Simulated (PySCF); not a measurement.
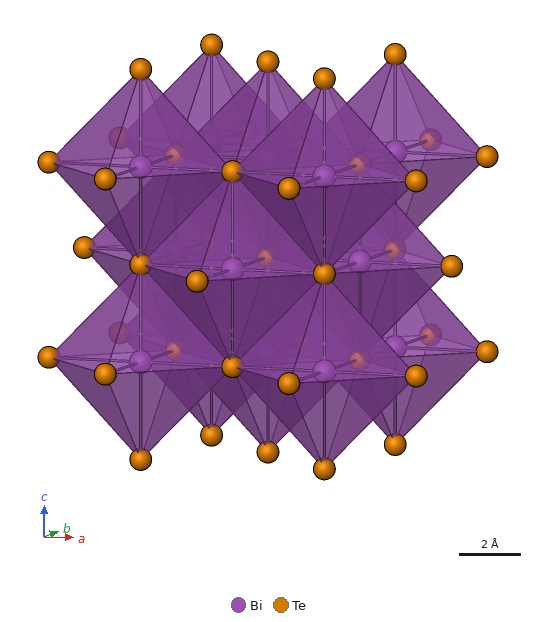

Fig. 1: The structure (polyhedral view of the cell 4 times as large as that of the calculation, set on its symmetry axes, seen slightly off an axis; polyhedra are completed across the faces of the cell). An atom can appear more than once, as a periodic image.

Run report: BiTe, charges calculation

The run: charges calculation of BiTe (2 atoms in the cell). Method and program: Kohn-Sham DFT of a periodic cell in Gaussian orbitals, PBE0(a), DZVP-MOLOPT-HYB/GTH-HYB (UZH), no spin polarisation (PySCF 2.14.0).

The structure derives from an entry of the Crystallography Open Database. It belongs to a series of runs on one base structure; here: exact exchange share = 0.75.

Input:
```python
import json
import numpy as np
from pyscf.pbc import gto, scf, dft, df

cell = gto.Cell()
cell.basis = {'Bi': 'DZVP-MOLOPT-HYB-GTH-q5', 'Te': 'DZVP-MOLOPT-HYB-GTH-q6'}
cell.pseudo = {'Bi': 'GTH-HYB-q5', 'Te': 'GTH-HYB-q6'}
cell.fromfile('POSCAR', format='poscar')
cell.ke_cutoff = 50  # hartree
cell.exp_to_discard = 0.02
cell.precision = 1e-08
cell.max_memory = 5040  # MB
cell.verbose = 4
cell.build()

res = {}
kpts = cell.make_kpts([2, 2, 2])
mf = dft.KRKS(cell, kpts, xc='0.75*HF + 0.25*GGA_X_PBE, GGA_C_PBE', exxdiv='ewald')
mf = mf.density_fit()
mf.with_df._cderi = 'cderi.h5'  # three-centre integrals saved by an earlier run on this cell, basis and mesh
mf.grids = dft.gen_grid.UniformGrids(cell)
mf = mf.smearing(sigma=0.00183747, method='fermi')  # hartree
mf.conv_tol = 1e-07
mf.max_cycle = 60

mf.kernel()
res.update(converged=bool(mf.converged), e_tot=mf.e_tot, nelec=cell.nelectron, nao=cell.nao, mesh=list(map(int, cell.mesh)), a=cell.lattice_vectors().tolist(), coords=cell.atom_coords().tolist(),
           mo_energy=[np.real(x).tolist() for x in mf.mo_energy], mo_occ=[np.real(x).tolist() for x in mf.mo_occ])
res.update(e_free=mf.e_free, e_zero=mf.e_zero)
res.update(kpts=cell.get_scaled_kpts(kpts).tolist())
res['parts'] = {k: float(np.real(v)) for k, v in mf.scf_summary.items() if np.isscalar(v)}
json.dump(res, open('results.json', 'w'))
if not mf.converged:
    raise SystemExit('SCF not converged')

print('levels (eV)')
for i, kp in enumerate(res['kpts'][:40]):
    print('k %7.4f %7.4f %7.4f  ' % tuple(kp), ' '.join('%.3f' % (x * 27.211386) for x in res['mo_energy'][i][:11]))

# Mulliken populations
dm, s = np.asarray(mf.make_rdm1()), np.asarray(mf.get_ovlp())
sites = cell.aoslice_by_atom()[:, 2:]
tot = np.einsum('kij,kji->i', dm, s).real / len(kpts)
res['mulliken'] = [cell.atom_charge(i) - tot[a0:a1].sum() for i, (a0, a1) in enumerate(sites)]
print('Mulliken charges', np.round(res['mulliken'], 5))
res['meta_lowdin'] = mf.mulliken_meta()[1].tolist()
res['done'] = True
json.dump(res, open('results.json', 'w'))
```

File POSCAR:
```
BiTe
1.0
    0.0000000000      3.2350000000      3.2350000000
    3.2350000000      0.0000000000      3.2350000000
    3.2350000000      3.2350000000      0.0000000000
Bi Te
1 1
Direct
    0.0000000000      0.0000000000      0.0000000000
    0.5000000000      0.5000000000      0.5000000000
```

Machine: 4 threads of Intel Xeon (Granite Rapids), 128 GiB of memory available, shared host.

Launched with:
```bash
OMP_NUM_THREADS=4 python -u run.py > log
```

Output:
```
UserWarning: Electron number 11 and spin 0 are not consistent in cell

  warnings.warn('Electron number %d and spin %d are not consistent '
Discarded 0 diffused primitive functions, 0 contracted functions

******** <class 'pyscf.pbc.scf.smearing.SmearingKRKS'> ********
method = SmearingKRKS
initial guess = minao
damping factor = 0
level_shift factor = 0
DIIS = <class 'pyscf.scf.diis.CDIIS'>
diis_start_cycle = 1
diis_space = 8
diis_damp = 0
SCF conv_tol = 1e-07
SCF conv_tol_grad = None
SCF max_cycles = 60
direct_scf = True
direct_scf_tol = 1e-13

******** PBC SCF flags ********
N kpts = 8
Exchange divergence treatment (exxdiv) = ewald
    madelung (= occupied orbital energy shift) = 0.18749648569029648
    Total energy shift due to Ewald probe charge = -1/2 * Nelec*madelung = -1.0312306713
Smearing method = fermi
DF object = <pyscf.pbc.df.df.GDF object>
XC functionals = 0.75*HF + 0.25*GGA_X_PBE, GGA_C_PBE
small_rho_cutoff = 0
Uniform grid, mesh = [29 29 29]
Set gradient conv threshold to 0.000316228

******** <class 'pyscf.pbc.df.rsdf_builder._RSNucBuilder'> ********
mesh = [13 13 13] (2197 PWs)
ke_cutoff = 9.507272503089197
omega = 0.3913815666448906
exclude_d_aux = False
exclude_dd_block = True
j2c_eig_always = False
has_long_range = True
nelec by numeric integration = 10.999999999999767
init E= -9.6406720446524
    sigma = 0.00183747  Optimized mu = 0.209571116381  entropy = 0.439720453077
nelec by numeric integration = 10.999999999999883
    Total E(T) = -13.5165865582105  Free energy = -13.5173945313514  E0 = -13.516990544781
cycle= 1 E= -13.5165865582105  delta_E= -3.88  |g|= 0.912  |ddm|= 9.76
    sigma = 0.00183747  Optimized mu = 0.178762314345  entropy = 1.22769043778e-05
nelec by numeric integration = 10.99999999999987
    Total E(T) = -13.6115256006139  Free energy = -13.6115256231724  E0 = -13.6115256118931
cycle= 2 E= -13.6115256006139  delta_E= -0.0949  |g|= 0.439  |ddm|= 3.93
    sigma = 0.00183747  Optimized mu = 0.184643016593  entropy = 1.12830868428e-11
nelec by numeric integration = 10.999999999999694
    Total E(T) = -13.6224157429816  Free energy = -13.6224157429816  E0 = -13.6224157429816
cycle= 3 E= -13.6224157429816  delta_E= -0.0109  |g|= 0.0398  |ddm|= 1.01
    sigma = 0.00183747  Optimized mu = 0.186894250633  entropy = 8.9970234441e-12
nelec by numeric integration = 10.999999999999734
    Total E(T) = -13.6226631342693  Free energy = -13.6226631342693  E0 = -13.6226631342693
cycle= 4 E= -13.6226631342693  delta_E= -0.000247  |g|= 0.00283  |ddm|= 0.164
    sigma = 0.00183747  Optimized mu = 0.186895310194  entropy = 1.09523962321e-11
nelec by numeric integration = 10.999999999999702
    Total E(T) = -13.6226669999177  Free energy = -13.6226669999177  E0 = -13.6226669999177
cycle= 5 E= -13.6226669999177  delta_E= -3.87e-06  |g|= 0.000398  |ddm|= 0.0257
    sigma = 0.00183747  Optimized mu = 0.186897826349  entropy = 1.07553086734e-11
nelec by numeric integration = 10.999999999999705
    Total E(T) = -13.6226676894198  Free energy = -13.6226676894198  E0 = -13.6226676894198
cycle= 6 E= -13.6226676894198  delta_E= -6.9e-07  |g|= 0.000484  |ddm|= 0.0145
    sigma = 0.00183747  Optimized mu = 0.186889940523  entropy = 1.0681322234e-11
nelec by numeric integration = 10.999999999999705
    Total E(T) = -13.6226663661702  Free energy = -13.6226663661702  E0 = -13.6226663661702
cycle= 7 E= -13.6226663661702  delta_E= 1.32e-06  |g|= 0.000162  |ddm|= 0.0378
    sigma = 0.00183747  Optimized mu = 0.186899965044  entropy = 1.08007251852e-11
nelec by numeric integration = 10.999999999999703
    Total E(T) = -13.6226662500272  Free energy = -13.6226662500272  E0 = -13.6226662500272
cycle= 8 E= -13.6226662500272  delta_E= 1.16e-07  |g|= 3.99e-05  |ddm|= 0.0151
    sigma = 0.00183747  Optimized mu = 0.186889011677  entropy = 1.07888972133e-11
nelec by numeric integration = 10.999999999999703
    Total E(T) = -13.6226662543069  Free energy = -13.6226662543069  E0 = -13.6226662543069
cycle= 9 E= -13.6226662543069  delta_E= -4.28e-09  |g|= 1.96e-05  |ddm|= 0.00143
    sigma = 0.00183747  Optimized mu = 0.186888160135  entropy = 1.07879138974e-11
```

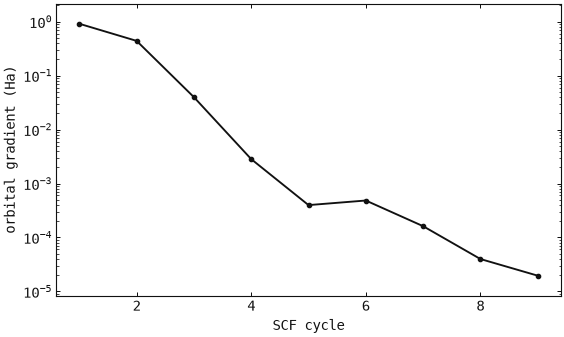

Fig. 2: Convergence of the self-consistent field: orbital gradient against the SCF cycle. The residual falls almost steadily, with no more than small rises.

```
nelec by numeric integration = 10.999999999999702
    Total E(T) = -13.6226662550785  Free energy = -13.6226662550785  E0 = -13.6226662550785
Extra cycle  E= -13.6226662550785  delta_E= -7.72e-10  |g|= 1.37e-05  |ddm|= 0.000398
converged SCF energy = -13.6226662550785
levels (eV)
k  0.0000  0.0000  0.0000   -12.866 -4.381 0.741 0.741 0.741 11.128 11.128 11.128 14.925 14.925 14.925
k -0.0000 -0.0000  0.5000   -10.543 -9.312 1.612 1.612 3.582 3.582 6.554 7.342 20.338 20.464 21.190
k  0.0000  0.5000 -0.0000   -10.543 -9.312 1.612 1.612 3.582 3.582 6.554 7.342 20.338 20.464 21.190
k  0.0000  0.5000  0.5000   -10.648 -7.461 -2.875 -1.056 -1.056 12.074 12.932 12.932 14.411 17.932 22.784
k  0.5000  0.0000  0.0000   -10.543 -9.312 1.612 1.612 3.582 3.582 6.554 7.342 20.338 20.464 21.190
k  0.5000  0.0000  0.5000   -10.648 -7.461 -2.875 -1.056 -1.056 12.074 12.932 12.932 14.411 17.932 22.784
k  0.5000  0.5000  0.0000   -10.648 -7.461 -2.875 -1.056 -1.056 12.074 12.932 12.932 14.411 17.932 22.784
k  0.5000  0.5000  0.5000   -10.543 -9.312 1.612 1.612 3.582 3.582 6.554 7.342 20.338 20.464 21.190
Mulliken charges [-0.19785  0.19785]
 ** Mulliken pop on meta-lowdin orthogonal AOs **
 ** Mulliken pop  **
pop of  0 Bi 6s           1.78074
pop of  0 Bi 7s           0.00815
pop of  0 Bi 6px          0.32485
pop of  0 Bi 6py          0.32485
pop of  0 Bi 6pz          0.41739
pop of  0 Bi 7px          0.38549
pop of  0 Bi 7py          0.38549
pop of  0 Bi 7pz          0.63270
pop of  0 Bi 6dxy         0.00249
pop of  0 Bi 6dyz         0.03096
pop of  0 Bi 6dz^2        0.00249
pop of  0 Bi 6dxz         0.00249
pop of  0 Bi 6dx2-y2      0.03096
pop of  1 Te 5s           1.67284
pop of  1 Te 6s           0.10953
pop of  1 Te 5px          1.08440
pop of  1 Te 5py          1.25540
pop of  1 Te 5pz          1.25540
pop of  1 Te 6px          0.19051
pop of  1 Te 6py          0.24982
pop of  1 Te 6pz          0.24982
pop of  1 Te 5dxy         0.03716
pop of  1 Te 5dyz         0.04585
pop of  1 Te 5dz^2        0.26650
pop of  1 Te 5dxz         0.03716
pop of  1 Te 5dx2-y2      0.21656
 ** Mulliken atomic charges  **
charge of    0Bi =      0.67095
charge of    1Te =     -0.67095
```

Summary:

```tsv
quantity	value
outcome	converged
space group (tolerance 0.01 Å)	Fm-3m (225)
electrons treated	11
free energy	−370.6916 eV
total energy	−370.6916 eV
Fermi energy	5.085 eV
gap on the k-point mesh	none (metallic)
wall time	10 s (CPU time 39 s)
peak memory	0.47 GiB
```

Points of doubt noted for this run: coarse mesh; mesh coarse for exact exchange. Spin–orbit coupling is left out, which matters for Bi. The k-point mesh is coarse for a cell of this size, so the results may not be converged.
